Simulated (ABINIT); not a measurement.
# The band structure of TaAgO₃

TaAgO₃ (space group Pm3̄m, No. 221); a = 3.999 Å. These bands were calculated in ABINIT with the PBEsol functional (a plane-wave cutoff of 1007 eV). Dots are the computed points. Zero is the top of the valence band.

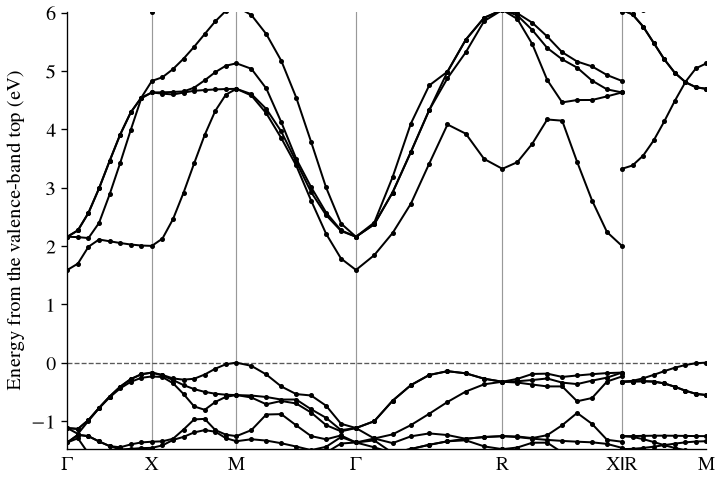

Along this path the valence-band top lies at M and the conduction-band bottom at Γ. That makes an indirect gap of 1.59 eV. Vertical transitions start at 2.17 eV, at X. PBEsol as a rule gives too small a gap, so the measured one is probably larger. The run leaves out spin–orbit coupling, which for Ta splits and shifts bands noticeably. The run says nothing on whether this crystal structure is the stable one.

Wall times in the study that this comes from, which may hold more runs than are used here (ABINIT, PBEsol, TaAgO3, 5 atoms, cutoff 37 Ha), all on 4 MPI ranks of Arm Neoverse V1, shared host:

| run | k-mesh | wall time |
| --- | --- | --- |
| SCF | 6×6×6 | 45 s |
| bands | – | 51 s |

Each time is that of one step. Some steps read the files of earlier runs, which need not all be listed here.
